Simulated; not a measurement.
# Charge state +1 of Ge_Si in SiO2 (P3_121), part 2 of 2

Aim: the structure, spin and electronic states of Ge_Si in SiO2 (P3_121) with charge +1. The model is a cell of 72 host atoms with 1 Si taken out and 1 Ge put in.

Plane-wave PAW DFT, r2SCAN; relaxation and single points of a defect supercell at fixed charge in a uniform background.

So far: The starting structure; Relaxing the atoms, r2SCAN.

## (2) Relaxing the atoms, r2SCAN (continued)

Level of this step: plane-wave PAW DFT, r2SCAN; relaxation of all atoms of a defect supercell at fixed charge in a uniform background; PAW set soft_1.

The steps of the relaxation:

| step | energy less that of the first step (eV) | largest force component (eV/Å) |
| --- | --- | --- |
| 1 | 0.0000 | 6.3969 |
| 2 | -2.7762 | 2.5628 |
| 3 | -4.2668 | 0.2441 |
| 4 | -4.3093 | 0.2215 |
| 5 | -4.3153 | 0.0715 |
| 6 | -4.3155 | 0.0806 |
| 7 | -4.3167 | 0.0079 |
| 8 | -4.3167 | 0.0079 |

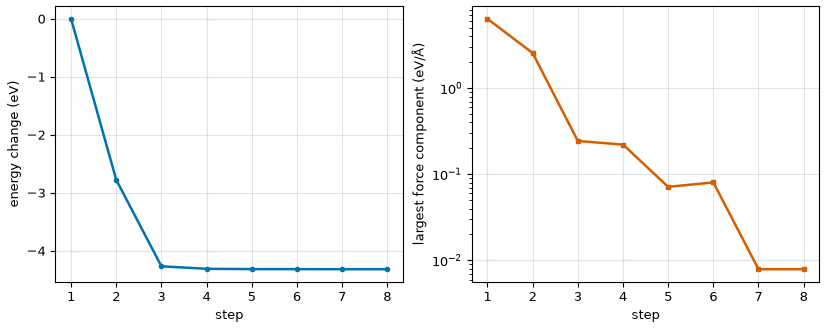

Energy and largest force along the relaxation.

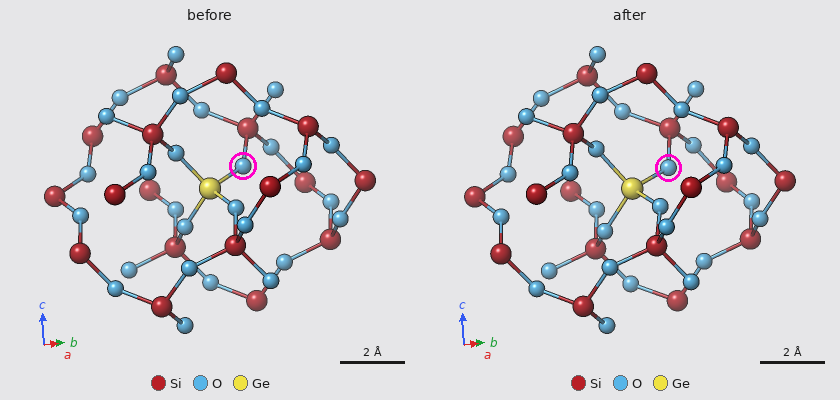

Before and after: the atoms that start within 5 Å of the centre. O14, which moves most, is ringed if it is among them.

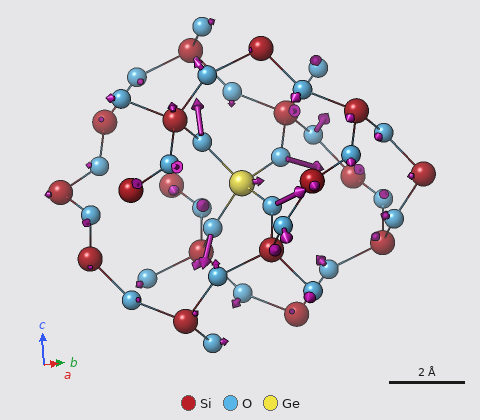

Displacements in the relaxation from the typed sites near the centre, exaggerated, the mean shift taken out; the longest in the cell stands for 0.18 Å.

The atoms that moved most (Å, from the sites as typed, ahead of the random displacement, the mean shift of all atoms taken out):

| atom | dx | dy | dz | length |
| --- | --- | --- | --- | --- |
| O14 | -0.046 | 0.170 | -0.049 | 0.182 |
| O9 | 0.165 | 0.053 | 0.050 | 0.181 |
| O16 | -0.072 | 0.017 | 0.141 | 0.159 |
| O4 | 0.046 | -0.060 | -0.129 | 0.149 |
| O34 | -0.061 | 0.078 | 0.063 | 0.117 |
| O40 | 0.090 | -0.025 | -0.051 | 0.106 |
| O32 | -0.049 | 0.057 | -0.016 | 0.077 |
| Si30 | -0.046 | 0.056 | 0.006 | 0.073 |

The largest force component ends at 0.0079 eV/Å, within the tolerance of 0.02 eV/Å. The energy fell by 4.32 eV, counted from the randomly displaced start.

Neighbours of Ge10 at the end:

| atom | distance (Å) |
| --- | --- |
| O14 | 1.727 |
| O9 | 1.728 |
| O4 | 1.733 |
| O16 | 1.733 |
| Si12 | 3.097 |
| Si2 | 3.100 |
| Si38 | 3.106 |
| Si30 | 3.108 |

## (3) Single point on the relaxed structure

The relaxed structure is kept and the sampling changed to a 2×2×2 shifted mesh. This run also reports how far each state near the gap is spread, and the spin density at the nuclei.

The sampling is now a 2×2×2 shifted mesh.

Input file qp1_M1.point/input.yaml:

```yaml
crystal:
  checkpoint: "../qp1_M1.relax.run"
  host: checkpoint
total_charge: 1
basis:
  ecutwfc: 500
  xc_grid: 2
hamiltonian:
  xc: r2scan
  pseudopotentials: { kind: paw, paw: { folder: soft_1 } }
kpoints:
  mp_grid: { grid: [2, 2, 2], shift: [0.5, 0.5, 0.5] }
magnetization:
  spin_polarized: true
  initial_magnetization: 1
  spin_locking: { lock_magnetization: hard }
scf:
  occupations: { method: fermi_dirac, width: 0.01 }
  max_iter: 100
output:
  forces: true
  eigenvalues: true
  charged_corrections:
    epsilon: [2.49, 2.49, 2.52]
    static_epsilon: [4.64, 4.64, 4.86]
    defect_position: [0.265514, 0.265514, 0.5]
  eigenstates: { localisation: true }
  populations: true
  efg: {}
  band_densities: [{ bands: [v1, v1] }, { bands: [c1, c1] }]
  write_density: true
  write_potential: true
  volumetric_format: npy
  elf: true
checkpoint:
  read: "../qp1_M1.relax.run"
  write: "../qp1_M1.point.run"
  compress: false
  write_wavefunctions: false
  write_every: 100000
```

On the command line:

```bash
$ dft run input.yaml --threads 8 --pin off --max-ram 22609MiB --backend cpu --events-out ev --progress --plain --runs-dir out
```

Numbers of over 12 decimals in the logs are rounded to 6 here.

Log:

```text
[...]
crystal.checkpoint: the structure is that of <dir>, a `relax` run, at its step 8: its result, under r2scan at a charge of 1 e; 72 atoms read, 0 with a starting moment; crystal.structure_sha256 for this input is
[...]
Crystal: 72 atoms, lattice volume = 908.797 Å³
Basis set: ecut = 500 eV, 23025 PW (Γ), exchange–correlation on 144×144×160 points (8 copies of the dense FFT grid, shifted against one another)
Bands: 269, of which v1, the nominal top of the filled ones, is band 197 counted from 1 (196 counted from 0)
Symmetry: 1 space group operations
[...]
k-points: 4 of 8 (time reversal used)
[...]
Stability of the state it starts from, as read at its close in the collinear treatment: not read, because the mixer in use, unlike msr1, does not test its closes by its own steps (another_mixer); its run was given moments
Starting moments: Σ|m| = 1 μB on 72 of 72 sites; this step starts from the density that it was given
[...]
SCF iter   1: F=—  HF=-46384.400161 eV  |F-HF|=—  |Δ(HF+E_count)|=         —  Δρ=1.86e-3 (↑4.07e-5 ↓1.86e-3)  dr2=4.07e-2  dr2_τ=6.00e-4  dr2_m=7.22e-3  M=1.000 μB ∫|m|=1.163 μB  β_m=1.20  ethr=1.07e-5  ⟨swp⟩=7.0  Hψ=16022  notcnv=0
[...]
spin=Collinear: Kerker preconditioning applied to the charge; magnetization (m = ρ↑ − ρ↓) channel mixes plain (no charge-response kernel on spin).
SCF iter   2: F=—  HF=-46384.398459 eV  |F-HF|=—  |Δ(HF+E_count)|=   1.70e-3  Δρ=7.77e-4 (↑6.33e-4 ↓7.77e-4)  dr2=2.80e-2  dr2_τ=5.87e-5  dr2_m=1.40e-4  M=1.000 μB ∫|m|=1.154 μB  β_m=1.20  ethr=1.04e-5  ⟨swp⟩=3.1  Hψ=3402  notcnv=0  κ⁻¹=1.0e0(r=1)
[...]
SCF iter  18: F=-46384.397836 eV  HF=-46384.397836 eV  |F-HF|=1.88e-8  |Δ(HF+E_count)|=   3.56e-9  Δρ=7.62e-7 (↑7.30e-7 ↓7.62e-7)  dr2=3.32e-8  dr2_τ=2.58e-10  dr2_m=1.97e-10  M=1.000 μB ∫|m|=1.154 μB  ethr=1.54e-11  ⟨swp⟩=7.0  Hψ=11009  notcnv=0
SCF 1 converged in 18 iterations: F = -46384.397836 eV  dr2 = 3.32e-8
[...]
this state was not tested for a lower state beside it, because the mixer in use, unlike msr1, does not test its closes by its own steps (another_mixer; see scf.mixing.algorithm and scf.lower_state_search)
SCF converged after 18 iterations
Magnetization: 1.0000 μB (197.0000 up, 196.0000 down)
Absolute magnetization: 1.1541 μB (∫|ρ↑−ρ↓|, with the PAW one-centre terms)
[...]
Per-site moments (μB) at R_I (Å): [(-0.000439441, 0.665826), (-0.000507307, 0.664398), (-0.000504593, 0.663983), [... 69 left out ...]
Free energy (F): -46384.397836 eV
[...]
Internal energy: -46384.385144 eV  (E = F + TS)
E sigma→0 (E₀):  -46384.391490 eV
Entropy (-TS):   -0.012692 eV (-0.176 meV/atom)
Fermi energy:    2.037714 (↑ 5.378961, ↓ 2.037651) eV
[...]
--- Forces (eV/Å), atoms counted from 1 ---
  atom   1  Si    -0.01059129    -0.01735243    -0.06967015
  atom   2  Si    -0.04649051     0.02968206     0.01019044
  [... 1 atom left out ...]
  atom   4  O      0.02291597    -0.00013046    -0.00071275
  [... 4 atoms left out ...]
  atom   9  O     -0.02639675    -0.00129644     0.02039889
  atom  10  Ge     0.00021277    -0.01307826    -0.02123724
  [... 1 atom left out ...]
  atom  12  Si    -0.04860414    -0.05788131     0.05230943
  [... 1 atom left out ...]
  atom  14  O      0.00391917     0.01488065    -0.01592773
  [... 1 atom left out ...]
  atom  16  O     -0.00219392     0.01005782    -0.01196224
  [... 13 atoms left out ...]
  atom  30  Si    -0.04109354    -0.06330765     0.07203400
  [... 1 atom left out ...]
  atom  32  O      0.01438713     0.00153219    -0.00411123
  [... 5 atoms left out ...]
  atom  38  Si     0.07969930     0.01546639    -0.02896032
  [... 34 atoms left out ...]
  max |Σ_I F_I| component: 2.13e-3 eV/Å
--- PAW observables at the nuclei: V_zz in 10²¹ V/m², potentials from the cell's mean, atoms counted from 1 ---
  [... 2 lines on atoms farther from the defect left out ...]
  atom   2  Si V_zz =    +0.646719   η = 0.9775   by run symmetry: allowed
            electrostatic potential = -1354.218353 V   contact ρ = 12845.297022 e/Å³   contact ρ_s (e/Å³): all electrons -0.027127, valence -0.026505
  [... 2 lines on atoms farther from the defect left out ...]
  atom   4  O  V_zz =   +10.808970   η = 0.3751   by run symmetry: allowed
[...]
atom   9  O  V_zz =   +10.879861   η = 0.2990   by run symmetry: allowed
[...]
atom  10  Ge V_zz =    +1.339676   η = 0.3883   by run symmetry: allowed
[...]
atom  12  Si V_zz =    +0.688091   η = 0.8302   by run symmetry: allowed
[...]
atom  14  O  V_zz =   +10.859284   η = 0.2960   by run symmetry: allowed
[...]
atom  16  O  V_zz =   +10.767811   η = 0.3717   by run symmetry: allowed
[...]
atom  30  Si V_zz =    +0.842488   η = 0.4205   by run symmetry: allowed
[...]
atom  32  O  V_zz =    +8.776100   η = 0.2260   by run symmetry: allowed
[...]
atom  38  Si V_zz =    +0.828503   η = 0.4702   by run symmetry: allowed
[...]
F Makov-Payne    = n/a  (the rows are of the electrons' constant alone; dft place-levels tells what screens the charge)
[...]
--- Band table (eV; the first three rows and the last of 8) ---
[...]
[... further k-points left out ...]
--- Löwdin populations: 72 sites ---
  site symbol       q [e]    m [muB]
     0     Si      2.1888    -0.0033
     1     Si      2.1993    -0.0035
  [... 1 atom left out ...]
     3      O      6.7468     0.0116
  [... 4 atoms left out ...]
     8      O      6.7438     0.0156
     9     Ge     12.3395    -0.0023
  [... 1 atom left out ...]
    11     Si      2.1998    -0.0032
  [... 1 atom left out ...]
    13      O      6.7431     0.0185
  [... 1 atom left out ...]
    15      O      6.7471     0.0105
  [... 13 atoms left out ...]
    29     Si      2.1998    -0.0035
  [... 1 atom left out ...]
    31      O      6.7783     0.0186
  [... 5 atoms left out ...]
    37     Si      2.1995    -0.0034
  [... 34 atoms left out ...]
  spilling = 0.013099 (of n_electrons = 393.000000)
--- Band densities, each state counted as filled ---
  window                                       electrons  max residual (eV)  cut levels
  bands: [v1, v1]                    1.000000 + 1.000000             1.8e-8           0
  bands: [c1, c1]                    1.000000 + 1.000000             9.1e-5           0
```

Wall time 3.7 min (8 threads of Arm Neoverse V2, shared host); peak memory 10 GiB.

In the SCF lines HF is the Harris–Foulkes energy and dr2 the Hartree energy of the density residual, in eV; the loop may stop once dr2 is under the threshold and the program's other checks hold. Hψ counts applications of the Hamiltonian.

Under r2SCAN at a 2×2×2 shifted mesh the largest force component on this structure is 0.10 eV/Å.

States next to the filling edge at the first k-point, on the run's own zero (eigenstates.tsv). The participation number counts the atoms that a state is spread over, of 72; bands count from 0.

| spin | band | energy (eV) | occupation | participation | largest share on | share |
| --- | --- | --- | --- | --- | --- | --- |
| down | 190 | 1.863 | 1.00 | 35.8 | O45 | 0.05 |
| down | 191 | 1.924 | 1.00 | 39.4 | O25 | 0.05 |
| down | 192 | 1.963 | 1.00 | 37.7 | O61 | 0.05 |
| down | 193 | 1.986 | 0.99 | 39.0 | O5 | 0.05 |
| down | 194 | 1.997 | 0.98 | 38.5 | O68 | 0.05 |
| down | 195 | 2.021 | 0.84 | 42.3 | O34 | 0.04 |
| down | 196 | 2.055 | 0.14 | 39.5 | O63 | 0.05 |
| down | 197 | 9.009 | 0.00 | 12.0 | Ge10 | 0.21 |
| down | 198 | 9.803 | 0.00 | 54.4 | Ge10 | 0.05 |
| down | 199 | 10.265 | 0.00 | 56.7 | O40 | 0.03 |
| down | 200 | 10.383 | 0.00 | 50.7 | O5 | 0.04 |
| up | 191 | 1.867 | 1.00 | 40.6 | O7 | 0.04 |
| up | 192 | 1.887 | 1.00 | 42.7 | O61 | 0.04 |
| up | 193 | 1.930 | 1.00 | 32.2 | O5 | 0.06 |
| up | 194 | 1.937 | 1.00 | 33.4 | O41 | 0.06 |
| up | 195 | 1.963 | 1.00 | 46.3 | O34 | 0.03 |
| up | 196 | 1.974 | 1.00 | 44.0 | O67 | 0.04 |
| up | 197 | 8.998 | 0.00 | 12.0 | Ge10 | 0.21 |
| up | 198 | 9.790 | 0.00 | 54.4 | Ge10 | 0.05 |
| up | 199 | 10.251 | 0.00 | 56.7 | O40 | 0.03 |
| up | 200 | 10.369 | 0.00 | 50.8 | O5 | 0.04 |
| up | 201 | 10.703 | 0.00 | 52.7 | O67 | 0.04 |

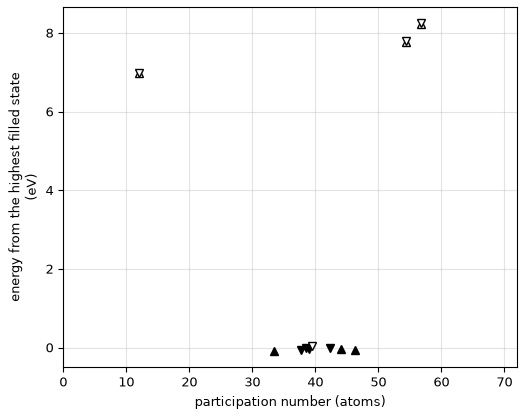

States next to the filling edge at the first k-point: energy against spread. Filled marks are occupied, open marks empty; triangles up and down are the spins.

Valence electrons by atom (Löwdin), nearest atoms first, with the excess over far atoms of the same element, which can also hold differences between inequivalent host sites (the log counts sites from 0):

| atom | distance from the centre (Å) | electrons | excess |
| --- | --- | --- | --- |
| Ge10 | 0.04 | 12.339 | - |
| O4 | 1.70 | 6.747 | -0.029 |
| O16 | 1.71 | 6.747 | -0.028 |
| O9 | 1.75 | 6.744 | -0.032 |
| O14 | 1.76 | 6.743 | -0.032 |
| Si12 | 3.08 | 2.200 | 0.010 |
| Si2 | 3.08 | 2.199 | 0.010 |
| Si38 | 3.11 | 2.200 | 0.010 |

The atoms' spheres hold 0.83 of the 1 μB, none over 0.03 μB.

Contact couplings A = (2/3) μ0 ge μB gN μN ρs / (2S h), for each element's most abundant magnetic isotope:

| atom | isotope | distance from the centre (Å) | contact spin density (e/Å³) | A (MHz) |
| --- | --- | --- | --- | --- |
| Si37 | 29Si | 7.31 | -0.0390 | 5.1 |
| Si20 | 29Si | 4.87 | -0.0386 | 5.1 |
| Si29 | 29Si | 5.82 | -0.0364 | 4.8 |
| Si64 | 29Si | 4.89 | -0.0357 | 4.7 |
| Si66 | 29Si | 4.38 | -0.0335 | 4.4 |
| Si11 | 29Si | 4.36 | -0.0334 | 4.4 |
| Si46 | 29Si | 4.88 | -0.0324 | 4.3 |
| Si55 | 29Si | 7.30 | -0.0321 | 4.2 |
| Si39 | 29Si | 5.82 | -0.0316 | 4.2 |
| Si19 | 29Si | 7.29 | -0.0310 | 4.1 |

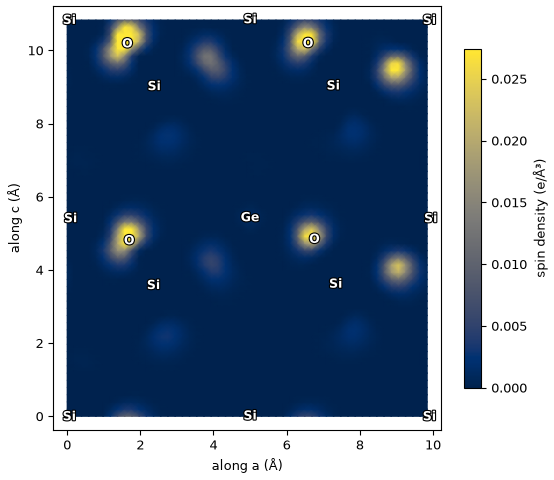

Spin density in the ac plane at fractional y = 0.266, through the centre, with atoms of Si and O and Ge within 0.45 Å of it.

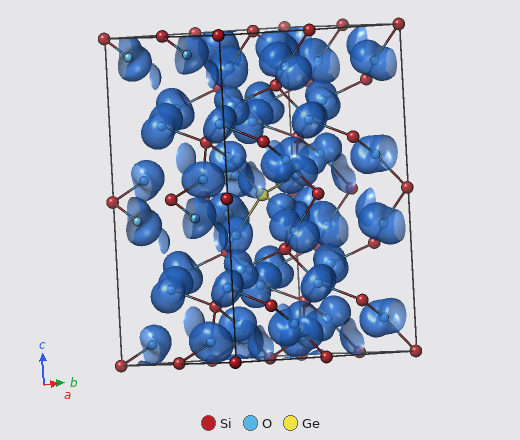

Surface of spin density = 0.0047 e/Å³, which holds about 70 % of the integral of its size. Bonds to atoms that aren't drawn are left out.

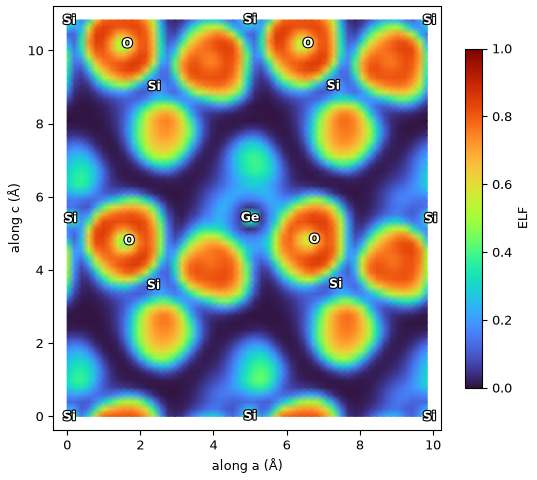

ELF in the ac plane at fractional y = 0.266, through the centre, with atoms of Si and O and Ge within 0.45 Å of it. It is the smooth field of the valence electrons, not physical close to the nuclei.

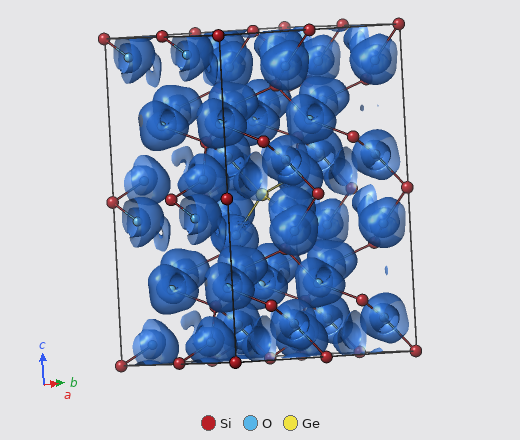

Surface of ELF = 0.79. Bonds to atoms that aren't drawn are left out.

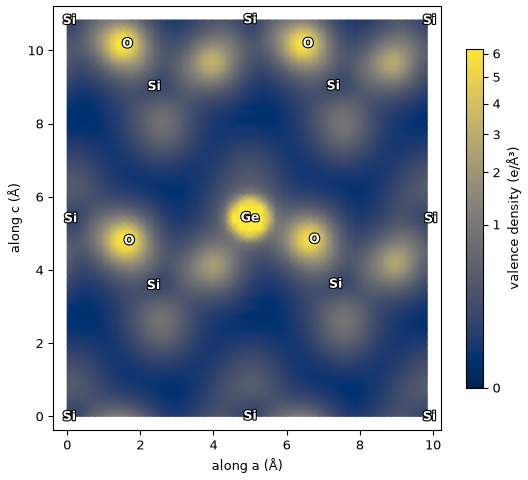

Valence density in the ac plane at fractional y = 0.266, through the centre, with atoms of Si and O and Ge within 0.45 Å of it. It is the smooth field of the valence electrons, not physical close to the nuclei. The colour scale is stretched toward low values.

From the caveats of place-levels on the r2SCAN run of this state at a 2×2×2 shifted mesh, each cut to its opening words:

- charge +1 (1 μB): it parts from the run at its places by a charge that spreads by about 4.6 Å along one vector (1.9 Å or more is wide), by its potential at epsilon [2.49, 2.49, [...]
- charge +1 (1 μB): a band-filling correction moves a carrier to the host's band edge, which changes its energy by -0.274 eV
- charge +1 (1 μB): its alignment with the host at atomic sites is doubtful: the mean over the far sites moves by +0.0719 eV from their farther parts to their nearer, more than [...]
- charge +1 (1 μB): its displacements don't fall off away from the defect: farther atoms stand 0.028 Å off the host's places
- charge +1 (1 μB): flagged: stability check not made

## (4) Outcome

- charge: +1
- total moment: 1.00 μB, locked in the input
- energy gained in the first finished relaxation of this state as set up: 4.32 eV, from the randomly displaced start
- largest displacement from the ideal sites: 0.18 Å
- neighbours of Ge10: O 1.73, O 1.73, O 1.73, O 1.73, Si 3.10, Si 3.10, Si 3.11, Si 3.11 Å
- move of Ge10 off its site: 0.05 Å
- states at the filling edge: filled in part

What this shows: At charge +1 the cell relaxes by 4.32 eV from its start (a figure that depends in part on that start) in its first finished relaxation; after the last one (r2SCAN) atoms stand up to 0.18 Å from the ideal sites. place-levels (r2SCAN) holds charge +1 at 1 μB, and puts (+1/0) at 0.00 eV (with band filling) above the valence top, with a gap of 6.60 eV. The energy fell by 4.317 eV from the randomly displaced start; against the sites as typed, O14 ends farthest off, by 0.18 Å, once the mean shift is taken out. Against a neutral run at the same places, place-levels reads the difference in charge as wide (4.56 Å where it is widest against the cell, wide from 1.88 Å); the carrier so read can be that of either run. Under r2SCAN at a 2×2×2 shifted mesh, some levels at the filling edge are filled in part, under a smearing of 0.01 eV. Under r2SCAN at a 2×2×2 shifted mesh, the place-levels run that reads this state adds a band-filling term of -0.27 eV, which it does where it finds carriers beyond a band edge of the host. Under r2SCAN the spin or a carrier reads as spread out; as far as it is, those hyperfine couplings shrink as the cell grows and aren't those of a centre alone. Keep in mind: r2SCAN makes the gap too small and tends to spread out bound carriers.

[Logs are printed without paths, hosts, clocks, repeated set-up lines and the standing remarks that a program may print on its own settings, such as how far it seeks lower states.]

[Hosts, paths, dates, database ids (printed as entryN), source tags and the programs' standing remarks are cut or masked in the printed files.]

[A defect's name tells the site on which it was built; relaxed atoms can leave that site.]

[For some hosts the program warned that the k-mesh of the response run may be too coarse for force constants and the static dielectric constant; such warnings are not shown here.]
